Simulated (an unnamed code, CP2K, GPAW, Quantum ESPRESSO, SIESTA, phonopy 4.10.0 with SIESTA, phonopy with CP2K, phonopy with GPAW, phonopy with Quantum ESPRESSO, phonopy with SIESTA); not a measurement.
# CO2 (P4_2/mnm): modes at Γ in several programs, part 2 of 3

Is this structure of CO2 (P4_2/mnm) stable at the zone centre, and do the programs agree?

Quantum ESPRESSO 7.5; DFT LDA, scalar-relativistic, plane waves, JTH PAW pseudopotentials (first level; the others are named where they enter).

So far, highest optical zone-centre mode (no LO-TO term) (cm⁻¹): step 5 (force constants by phonopy, Quantum ESPRESSO LDA (own cell)) 2419.

**6. The level's own cell, SIESTA LDA TZP**

A level has its own equilibrium cell, which is sought here; levels that aren't relaxed below take the first one's cell. Strictly confined atomic orbitals (TZP) keep the basis small; forces then carry an error of the basis and a ripple from the real-space grid.

This step: DFT LDA, numerical atomic orbitals (TZP), PseudoDojo norm-conserving pseudopotentials converted to PSML (SIESTA 5.4.2).

Input file relax.py:

```python
import os
import numpy as np
from ase.io import read, write
from ase.units import Rydberg
from ase.calculators.siesta import Siesta
from ase.calculators.siesta.parameters import Species
from ase.constraints import FixSymmetry
from ase.optimize import BFGS
from ase.filters import FrechetCellFilter

def calculator(label):
    return Siesta(label='siesta', directory=label, command='mpirun -n 4 siesta < PREFIX.fdf > PREFIX.out', xc='PW92', basis_set='TZP',
                  energy_shift=0.005 * Rydberg, mesh_cutoff=800 * Rydberg, spin='non-polarized', pseudo_path=os.path.abspath('pseudo'), symlink_pseudos=True,
                  species=[Species(symbol=e, basis_set='TZP', pseudopotential=e + '.psml') for e in ['C', 'O']],
                  fdf_arguments={'kgrid.MonkhorstPack': ['6 0 0 0.0', '0 6 0 0.0', '0 0 6 0.0'], 'SCF.DM.Tolerance': 1e-6, 'MaxSCFIterations': 200, 'SCF.MustConverge': True,
                                 'ElectronicTemperature': '0.01 eV', 'SCF.Mixer.Weight': 0.2, 'SCF.Mixer.History': 8, 'Diag.ParallelOverK': True,
                                 'Grid.CellSampling': ['0.5 0.5 0.0', '0.5 0.0 0.5', '0.0 0.5 0.5']})

atoms = read('POSCAR')
atoms.set_constraint(FixSymmetry(atoms, symprec=1e-3))
atoms.calc = calculator('relax')
opt = BFGS(FrechetCellFilter(atoms), trajectory='relax.traj')
if not opt.run(fmax=0.002, steps=80):
    raise RuntimeError('relaxation not converged')
print('cell', atoms.cell.cellpar().round(4), 'volume per atom', round(atoms.get_volume() / len(atoms), 4))
```

Input file POSCAR:

```
C  O 
 1.0000000000000000
     4.0991708999999990    0.0000000000000000    0.0000000000000000
     0.0000000000000000    4.0991708999999990    0.0000000000000000
     0.0000000000000000    0.0000000000000000    4.3220020999999997
 C   O  
   2   4
Direct
  0.5000000000000000  0.5000000000000000  0.5000000000000000
  0.0000000000000000  0.0000000000000000  0.0000000000000000
  0.2997052000000000  0.7002948000000000  0.5000000000000000
  0.7002948000000000  0.2997052000000000  0.5000000000000000
  0.2002948000000000  0.2002948000000000  0.0000000000000000
  0.7997051999999999  0.7997051999999999  0.0000000000000000
```

Command:

```sh
> python relax.py
```

Output:

```text
[clock times left out]
Step          Energy          fmax
BFGS:    0    -2121.257307        1.680356
BFGS:    1    -2121.283004        1.071420
BFGS:    2    -2121.306579        0.111850
BFGS:    3    -2121.307039        0.111417
BFGS:    4    -2121.308475        0.153923
BFGS:    5    -2121.311621        0.321251
BFGS:    6    -2121.317117        0.454942
BFGS:    7    -2121.322480        0.384830
BFGS:    8    -2121.325151        0.158555
BFGS:    9    -2121.325646        0.015552
BFGS:   10    -2121.325655        0.001572
cell [ 4.0272  4.0272  4.2086 90.     90.     90.    ] volume per atom 11.3761
```

Step by step:

```csv
step,energy less that of the first step (eV),largest force (eV/Å),volume (Å³)
1,0.0000,1.6804,72.62
2,-0.0257,1.0700,72.79
3,-0.0493,0.0470,72.68
4,-0.0497,0.0228,72.62
5,-0.0512,0.1540,72.38
6,-0.0543,0.3223,71.72
7,-0.0598,0.4591,70.36
8,-0.0652,0.3908,68.81
9,-0.0678,0.1615,68.14
10,-0.0683,0.0158,68.19
11,-0.0683,0.0006,68.26
```

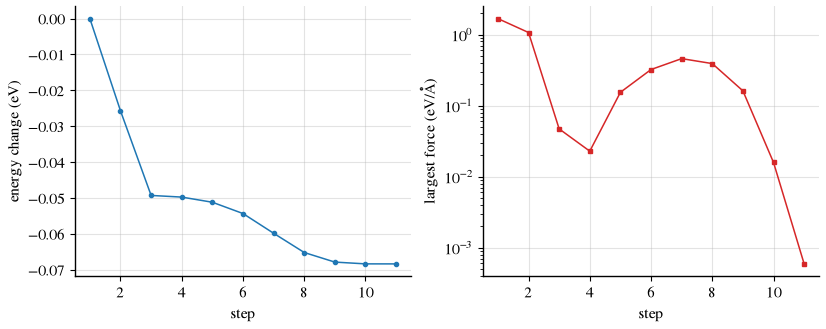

Energy and largest force along the relaxation.

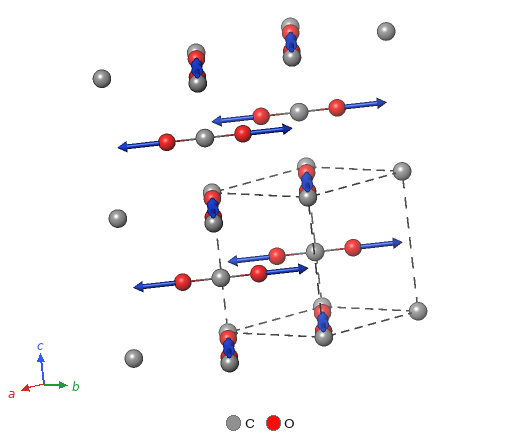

Displacements in the relaxation, exaggerated, measured against the changing cell; the longest in the cell stands for 0.03 Å. Bonds to atoms that aren't drawn are left out. 2×1×2 cells are drawn. Some periodic images of atoms are drawn too.

```csv
"conventional cell, symmetrised",before,after,change
a (Å),4.099,4.027,-1.8 %
b (Å),4.099,4.027,-1.8 %
c (Å),4.322,4.209,-2.6 %
volume (Å³/atom),12.10,11.38,-6.0 %
```

The atoms that moved most (Å, as changes of fractional coordinates times the final cell):

```csv
atom,dx,dy,dz,length
O4,0.024,-0.024,0.000,0.035
O3,-0.024,0.024,0.000,0.035
O6,-0.024,-0.024,0.000,0.035
O5,0.024,0.024,0.000,0.035
```

The relaxed structure:

```
CELL_PARAMETERS angstrom
4.02721 0.00000 0.00000
0.00000 4.02721 0.00000
0.00000 0.00000 4.20859
ATOMIC_POSITIONS crystal
C 0.50000 0.50000 0.50000
C 0.00000 0.00000 0.00000
O 0.29363 0.70637 0.50000
O 0.70637 0.29363 0.50000
O 0.20637 0.20637 0.00000
O 0.79363 0.79363 0.00000
```

Numbers from this step:

| Item | Value |
| --- | --- |
| volume per atom | 11.38 Å³ |

Its volume is 6.0 % below that of the first level, more than one functional should allow: the basis or the potentials of one of the two are at fault.

**7. Forces on displaced atoms, SIESTA LDA TZP (own cell)**

Input file forces.py:

```python
import os
import numpy as np
from ase.io import read, write
from ase.units import Rydberg
from ase.calculators.siesta import Siesta
from ase.calculators.siesta.parameters import Species
from glob import glob

def calculator(label):
    return Siesta(label='siesta', directory=label, command='mpirun -n 4 siesta < PREFIX.fdf > PREFIX.out', xc='PW92', basis_set='TZP',
                  energy_shift=0.005 * Rydberg, mesh_cutoff=800 * Rydberg, spin='non-polarized', pseudo_path=os.path.abspath('pseudo'), symlink_pseudos=True,
                  species=[Species(symbol=e, basis_set='TZP', pseudopotential=e + '.psml') for e in ['C', 'O']],
                  fdf_arguments={'kgrid.MonkhorstPack': ['6 0 0 0.0', '0 6 0 0.0', '0 0 6 0.0'], 'SCF.DM.Tolerance': 1e-6, 'MaxSCFIterations': 200, 'SCF.MustConverge': True,
                                 'ElectronicTemperature': '0.01 eV', 'SCF.Mixer.Weight': 0.2, 'SCF.Mixer.History': 8, 'Diag.ParallelOverK': True,
                                 'Grid.CellSampling': ['0.5 0.5 0.0', '0.5 0.0 0.5', '0.0 0.5 0.5']})

forces = []
for name in sorted(glob('POSCAR-*')):
    atoms = read(name, format='vasp')
    atoms.calc = calculator(name.replace('POSCAR', 'disp'))
    forces.append(atoms.get_forces())
    print(name, 'energy', round(atoms.get_potential_energy(), 6), 'eV  largest force', round(float(abs(forces[-1]).max()), 5), 'eV/A', flush=True)
np.save('forces.npy', np.array(forces))
```

Input file POSCAR:

```
C  O 
 1.0000000000000000
     4.0272119999999996    0.0000000000000000    0.0000000000000000
     0.0000000000000000    4.0272119999999996    0.0000000000000000
     0.0000000000000000    0.0000000000000000    4.2085948000000002
 C   O  
   2   4
Direct
  0.5000000000000000  0.5000000000000000  0.5000000000000000
  0.0000000000000000  0.0000000000000000  0.0000000000000000
  0.2936255000000000  0.7063745000000000  0.5000000000000000
  0.7063745000000000  0.2936255000000000  0.5000000000000000
  0.2063745000000000  0.2063745000000000  0.0000000000000000
  0.7936255000000000  0.7936255000000000  0.0000000000000000
```

Input file displace.py:

```python
import phonopy
from phonopy.interface.calculator import read_crystal_structure, write_supercells_with_displacements

cell, info = read_crystal_structure('POSCAR', interface_mode='vasp')
ph = phonopy.Phonopy(cell, supercell_matrix=[1, 1, 1], primitive_matrix='P')
ph.generate_displacements(distance=0.03)
write_supercells_with_displacements('vasp', ph.supercell, ph.supercells_with_displacements)
ph.save('phonopy_disp.yaml')
print(len(ph.supercells_with_displacements), 'displaced supercells of', len(ph.supercell), 'atoms')
```

Command:

```sh
> python displace.py
> python forces.py
```

Output:

```text
POSCAR-001 energy -2121.301788 eV  largest force 2.04889 eV/A
POSCAR-002 energy -2121.313591 eV  largest force 1.09355 eV/A
POSCAR-003 energy -2121.313561 eV  largest force 1.04567 eV/A
```

Worked out from the results:

```
net force left over, by displaced cell : 1.20e-4, 1.20e-4, 1.50e-4 eV/Å
```

The largest force components lie between 1.0 and 2.0 eV/Å.

**8. Force constants by phonopy, SIESTA LDA TZP (own cell)**

Input file phonons.py:

```python
import numpy as np
import phonopy

ph = phonopy.load('phonopy_disp.yaml', produce_fc=False, is_nac=False)
f = np.load('forces.npy')
ph.forces = f - f.mean(axis=1, keepdims=True)
ph.produce_force_constants()
ph.symmetrize_force_constants()
ph.run_qpoints([[0, 0, 0]])
print('THz', np.round(ph.qpoints.frequencies[0], 3))
ph.set_irreps([0, 0, 0], degeneracy_tolerance=0.05)
ph.show_irreps()
```

Command:

```sh
> python phonons.py
```

Output:

```text
THz [-0.    -0.    -0.     4.229  4.418  4.418  4.737  4.737  6.055  6.426
 17.206 17.701 17.701 17.973 40.237 40.346 72.01  72.01 ]

-------------------------------
  Irreducible representations
-------------------------------
q-point: [0. 0. 0.]
Point group: 4/mmm
Point group at q-point: 4/mmm

Original rotation matrices:

     1         2         3         4         5         6
 --------  --------  --------  --------  --------  --------
  1  0  0  -1  0  0   0 -1  0   0  1  0  -1  0  0   1  0  0
  0  1  0   0 -1  0   1  0  0  -1  0  0   0 -1  0   0  1  0
  0  0  1   0  0 -1   0  0  1   0  0 -1   0  0  1   0  0 -1

     7         8         9        10        11        12
 --------  --------  --------  --------  --------  --------
  0  1  0   0 -1  0   1  0  0  -1  0  0   0 -1  0   0  1  0
 -1  0  0   1  0  0   0 -1  0   0  1  0  -1  0  0   1  0  0
  0  0  1   0  0 -1   0  0 -1   0  0  1   0  0 -1   0  0  1

    13        14        15        16
 --------  --------  --------  --------
 -1  0  0   1  0  0   0  1  0   0 -1  0
  0  1  0   0 -1  0   1  0  0  -1  0  0
  0  0 -1   0  0  1   0  0 -1   0  0  1

Transformation matrix:

 1.000  0.000  0.000
 0.000  1.000  0.000
 0.000  0.000  1.000

Rotation matrices after transformation matrix:

     E         i        C4        S4        C2        sgh
 --------  --------  --------  --------  --------  --------
  1  0  0  -1  0  0   0 -1  0   0  1  0  -1  0  0   1  0  0
  0  1  0   0 -1  0   1  0  0  -1  0  0   0 -1  0   0  1  0
  0  0  1   0  0 -1   0  0  1   0  0 -1   0  0  1   0  0 -1

    C4        S4        C2'       sgv      C2''       sgd
 --------  --------  --------  --------  --------  --------
  0  1  0   0 -1  0   1  0  0  -1  0  0   0 -1  0   0  1  0
 -1  0  0   1  0  0   0 -1  0   0  1  0  -1  0  0   1  0  0
  0  0  1   0  0 -1   0  0 -1   0  0  1   0  0 -1   0  0  1

    C2'       sgv      C2''       sgd
 --------  --------  --------  --------
 -1  0  0   1  0  0   0  1  0   0 -1  0
  0  1  0   0 -1  0   1  0  0  -1  0  0
  0  0 -1   0  0  1   0  0 -1   0  0  1

Character table:

  1 (  -0.000): Not found. Try adjusting tolerance value in IRREPS.
    ( 3,   0.0) ( 3, 180.0) ( 1,   0.0) ( 1, 180.0) ( 1, 180.0) ( 1,   0.0)
    ( 1,   0.0) ( 1, 180.0) ( 1, 180.0) ( 1,   0.0) ( 1, 180.0) ( 1,   0.0)
    ( 1, 180.0) ( 1,   0.0) ( 1, 180.0) ( 1,   0.0)

  4 (   4.229): B1g
    ( 1,   0.0) ( 1,   0.0) ( 1, 180.0) ( 1, 180.0) ( 1,   0.0) ( 1,   0.0)
    ( 1, 180.0) ( 1, 180.0) ( 1,   0.0) ( 1,   0.0) ( 1, 180.0) ( 1, 180.0)
    ( 1,   0.0) ( 1,   0.0) ( 1, 180.0) ( 1, 180.0)

  5 (   4.418): Eu
    ( 2,   0.0) ( 2, 180.0) ( 0,   0.0) ( 0,   0.0) ( 2, 180.0) ( 2,   0.0)
    ( 0,   0.0) ( 0,   0.0) ( 0,   0.0) ( 0,   0.0) ( 0,   0.0) ( 0,   0.0)
    ( 0,   0.0) ( 0,   0.0) ( 0,   0.0) ( 0,   0.0)

  7 (   4.737): Eg
    ( 2,   0.0) ( 2,   0.0) ( 0,   0.0) ( 0,   0.0) ( 2, 180.0) ( 2, 180.0)
    ( 0,   0.0) ( 0,   0.0) ( 0,   0.0) ( 0,   0.0) ( 0,   0.0) ( 0,   0.0)
    ( 0,   0.0) ( 0,   0.0) ( 0,   0.0) ( 0,   0.0)

  9 (   6.055): B1u
    ( 1,   0.0) ( 1, 180.0) ( 1, 180.0) ( 1,   0.0) ( 1,   0.0) ( 1, 180.0)
    ( 1, 180.0) ( 1,   0.0) ( 1,   0.0) ( 1, 180.0) ( 1, 180.0) ( 1,   0.0)
    ( 1,   0.0) ( 1, 180.0) ( 1, 180.0) ( 1,   0.0)

 10 (   6.426): A2g
    ( 1,   0.0) ( 1,   0.0) ( 1,   0.0) ( 1,   0.0) ( 1,   0.0) ( 1,   0.0)
    ( 1,   0.0) ( 1,   0.0) ( 1, 180.0) ( 1, 180.0) ( 1, 180.0) ( 1, 180.0)
    ( 1, 180.0) ( 1, 180.0) ( 1, 180.0) ( 1, 180.0)

 11 (  17.206): B1u
    ( 1,   0.0) ( 1, 180.0) ( 1, 180.0) ( 1,   0.0) ( 1,   0.0) ( 1, 180.0)
    ( 1, 180.0) ( 1,   0.0) ( 1,   0.0) ( 1, 180.0) ( 1, 180.0) ( 1,   0.0)
    ( 1,   0.0) ( 1, 180.0) ( 1, 180.0) ( 1,   0.0)

 12 (  17.701): Eu
    ( 2,   0.0) ( 2, 180.0) ( 0,   0.0) ( 0,   0.0) ( 2, 180.0) ( 2,   0.0)
    ( 0,   0.0) ( 0,   0.0) ( 0,   0.0) ( 0,   0.0) ( 0,   0.0) ( 0,   0.0)
    ( 0,   0.0) ( 0,   0.0) ( 0,   0.0) ( 0,   0.0)

 14 (  17.973): A2u
    ( 1,   0.0) ( 1, 180.0) ( 1,   0.0) ( 1, 180.0) ( 1,   0.0) ( 1, 180.0)
    ( 1,   0.0) ( 1, 180.0) ( 1, 180.0) ( 1,   0.0) ( 1, 180.0) ( 1,   0.0)
    ( 1, 180.0) ( 1,   0.0) ( 1, 180.0) ( 1,   0.0)

 15 (  40.237): A1g
    ( 1,   0.0) ( 1,   0.0) ( 1,   0.0) ( 1,   0.0) ( 1,   0.0) ( 1,   0.0)
    ( 1,   0.0) ( 1,   0.0) ( 1,   0.0) ( 1,   0.0) ( 1,   0.0) ( 1,   0.0)
    ( 1,   0.0) ( 1,   0.0) ( 1,   0.0) ( 1,   0.0)

 16 (  40.346): B2g
    ( 1,   0.0) ( 1,   0.0) ( 1, 180.0) ( 1, 180.0) ( 1,   0.0) ( 1,   0.0)
    ( 1, 180.0) ( 1, 180.0) ( 1, 180.0) ( 1, 180.0) ( 1,   0.0) ( 1,   0.0)
    ( 1, 180.0) ( 1, 180.0) ( 1,   0.0) ( 1,   0.0)

 17 (  72.010): Eu
    ( 2,   0.0) ( 2, 180.0) ( 0,   0.0) ( 0,   0.0) ( 2, 180.0) ( 2,   0.0)
    ( 0,   0.0) ( 0,   0.0) ( 0,   0.0) ( 0,   0.0) ( 0,   0.0) ( 0,   0.0)
    ( 0,   0.0) ( 0,   0.0) ( 0,   0.0) ( 0,   0.0)
```

Numbers from this step:

| Property | Result |
| --- | --- |
| highest optical zone-centre mode (no LO-TO term) | 2402 cm⁻¹ |
| lowest optical zone-centre mode | 141.1 cm⁻¹ |

No LO-TO term; unit eigenvectors of the mass-weighted matrix. Modes at Γ, with each element's share of the kinetic energy:

```csv
mode,frequency (cm⁻¹),C %,O %
1,0.0,27,73
2,0.0,27,73
3,0.0,27,73
4,141.1,0,100
5,147.4,27,73
6,147.4,27,73
7,158.0,0,100
8,158.0,0,100
9,202.0,32,68
10,214.3,0,100
11,573.9,68,32
12,590.4,73,27
13,590.4,73,27
14,599.5,73,27
15,1342.2,0,100
16,1345.8,0,100
17,2402.0,73,27
18,2402.0,73,27
```

The highest optical mode goes from 2419 cm⁻¹ in the first level to 2402 cm⁻¹, in a cell 6.0 % smaller.

**9. The two compared: Quantum ESPRESSO LDA JTH PAW 50 (own cell) and SIESTA LDA TZP (own cell)**

Modes are matched by rank at each shared wavevector, so modes of unlike symmetry can be paired where their order differs.

Worked out from the results:

| Quantity | Value |
| --- | --- |
| root-mean-square difference | 23.79 cm⁻¹ |
| largest difference | 39.55 cm⁻¹ |

The 12 of 15 modes that differ most. Frequencies side by side:

```csv
q (reciprocal lattice),mode,Quantum ESPRESSO LDA JTH PAW 50 (own cell) (cm⁻¹),SIESTA LDA TZP (own cell) (cm⁻¹)
0 0 0,5,127.7,147.4
0 0 0,6,128.6,147.4
0 0 0,7,138.5,158
0 0 0,8,138.5,158
0 0 0,9,162.9,202
0 0 0,10,193.5,214.3
0 0 0,11,613.5,573.9
0 0 0,12,615.5,590.4
0 0 0,13,615.5,590.4
0 0 0,14,626.9,599.5
0 0 0,15,1361,1342
0 0 0,16,1364,1346
```

The largest difference on the solved modes is 39.5 cm⁻¹, 1.6 % of the first level's highest frequency, between 613 and 574 cm⁻¹ as paired by rank.

**10. Relaxing the atoms, GPAW LDA dzp**

The cell is kept, and the atoms are brought to rest at this level, so that the force constants belong to its own geometry. Atomic orbitals (dzp) on a grid make a smaller and less complete basis than plane waves.

This step: DFT LDA, scalar-relativistic, numerical atomic orbitals (dzp), GPAW PAW setups (GPAW 26.7.0).

Input file relax.py:

```python
import os
import numpy as np
from ase.io import read, write
from gpaw import GPAW, FermiDirac
from ase.constraints import FixSymmetry
from ase.optimize import BFGS

def calculator(label):
    return GPAW(mode='lcao', basis='dzp', h=0.14, xc='LDA', kpts={'size': (6, 6, 6), 'gamma': True},
                occupations=FermiDirac(0.01), convergence={'density': 1e-7}, maxiter=200, txt=label + '.txt')

atoms = read('POSCAR')
atoms.set_constraint(FixSymmetry(atoms, symprec=1e-3))
atoms.calc = calculator('relax')
opt = BFGS(atoms, trajectory='relax.traj')
if not opt.run(fmax=0.002, steps=80):
    raise RuntimeError('relaxation not converged')
print('cell', atoms.cell.cellpar().round(4), 'volume per atom', round(atoms.get_volume() / len(atoms), 4))
```

Input file POSCAR:

```
C  O 
 1.0000000000000000
     4.0991708999999990    0.0000000000000000    0.0000000000000000
     0.0000000000000000    4.0991708999999990    0.0000000000000000
     0.0000000000000000    0.0000000000000000    4.3220020999999997
 C   O  
   2   4
Direct
  0.5000000000000000  0.5000000000000000  0.5000000000000000
  0.0000000000000000  0.0000000000000000  0.0000000000000000
  0.2997052000000000  0.7002948000000000  0.5000000000000000
  0.7002948000000000  0.2997052000000000  0.5000000000000000
  0.2002948000000000  0.2002948000000000  0.0000000000000000
  0.7997051999999999  0.7997051999999999  0.0000000000000000
```

Command:

```sh
> mpirun -n 4 gpaw python relax.py
```

Output:

```text
[clock times left out]
Step          Energy          fmax
BFGS:    0      -47.770796        2.100939
BFGS:    1      -47.828934        1.055820
BFGS:    2      -47.851039        0.041660
BFGS:    3      -47.851073        0.000027
cell [ 4.0992  4.0992  4.322  90.     90.     90.    ] volume per atom 12.1039
cell [ 4.0992  4.0992  4.322  90.     90.     90.    ] volume per atom 12.1039
cell [ 4.0992  4.0992  4.322  90.     90.     90.    ] volume per atom 12.1039
cell [ 4.0992  4.0992  4.322  90.     90.     90.    ] volume per atom 12.1039
```

Relaxation path:

```csv
step,energy less that of the first step (eV),largest force (eV/Å)
1,0.0000,2.1009
2,-0.0581,1.0558
3,-0.0802,0.0417
4,-0.0803,0.0000
```

The atoms that moved most (Å):

```csv
atom,dx,dy,dz,length
O4,0.014,-0.014,0.000,0.020
O3,-0.014,0.014,0.000,0.020
O6,-0.014,-0.014,0.000,0.020
O5,0.014,0.014,0.000,0.020
```

The relaxed structure:

```
CELL_PARAMETERS angstrom
4.09917 0.00000 0.00000
0.00000 4.09917 0.00000
0.00000 0.00000 4.32200
ATOMIC_POSITIONS crystal
C 0.50000 0.50000 0.50000
C 0.00000 0.00000 0.00000
O 0.29633 0.70367 0.50000
O 0.70367 0.29633 0.50000
O 0.20367 0.20367 0.00000
O 0.79633 0.79633 0.00000
```

Worked out from the results:

| Item | Value |
| --- | --- |
| volume per atom | 12.10 Å³ |

The free energy falls by 13.4 meV an atom, and the optimiser's largest gradient ends at 2.7e-5 eV/Å.

**11. Displaced cells, GPAW LDA dzp**

Input file forces.py:

```python
import os
import numpy as np
from ase.io import read, write
from gpaw import GPAW, FermiDirac
from glob import glob
from ase.parallel import parprint, world

def calculator(label):
    return GPAW(mode='lcao', basis='dzp', h=0.14, xc='LDA', kpts={'size': (6, 6, 6), 'gamma': True},
                occupations=FermiDirac(0.01), convergence={'density': 1e-7}, maxiter=200, txt=label + '.txt')

forces = []
for name in sorted(glob('POSCAR-*')):
    atoms = read(name, format='vasp')
    atoms.calc = calculator(name.replace('POSCAR', 'disp'))
    forces.append(atoms.get_forces())
    parprint(name, 'energy', round(atoms.get_potential_energy(), 6), 'eV  largest force', round(float(abs(forces[-1]).max()), 5), 'eV/A', flush=True)
if world.rank == 0:
    np.save('forces.npy', np.array(forces))
```

Input file POSCAR:

```
C  O 
 1.0000000000000000
     4.0991708999999990    0.0000000000000000    0.0000000000000000
     0.0000000000000000    4.0991708999999990    0.0000000000000000
     0.0000000000000000    0.0000000000000000    4.3220020999999997
 C   O  
   2   4
Direct
  0.5000000000000000  0.5000000000000000  0.5000000000000000
  0.0000000000000000  0.0000000000000000  0.0000000000000000
  0.2963306000000000  0.7036694000000000  0.5000000000000000
  0.7036694000000000  0.2963306000000000  0.5000000000000000
  0.2036694000000000  0.2036694000000000  0.0000000000000000
  0.7963305999999999  0.7963305999999999  0.0000000000000000
```

displace.py is that of step 7.

Command:

```sh
> python displace.py
> mpirun -n 4 gpaw python forces.py
```

Output:

```text
POSCAR-001 energy -47.82807 eV  largest force 1.97253 eV/A
POSCAR-002 energy -47.840184 eV  largest force 1.01797 eV/A
POSCAR-003 energy -47.839297 eV  largest force 1.01656 eV/A
```

Numbers from this step:

- net force left over, by displaced cell: 0.01263, 0.02749, 0.02296 eV/Å

The largest force components lie between 1.0 and 2.0 eV/Å.

[end of part 2 of 3]

[Host names and launcher messages were left out of these logs when they were recorded.]

[Logs are printed without paths, hosts, clocks, repeated set-up lines and the standing remarks that a program may print on its own settings, such as how far it seeks lower states.]

[Hosts, paths, dates, database ids (printed as entryN), source tags and the programs' standing remarks are cut or masked in the printed files.]
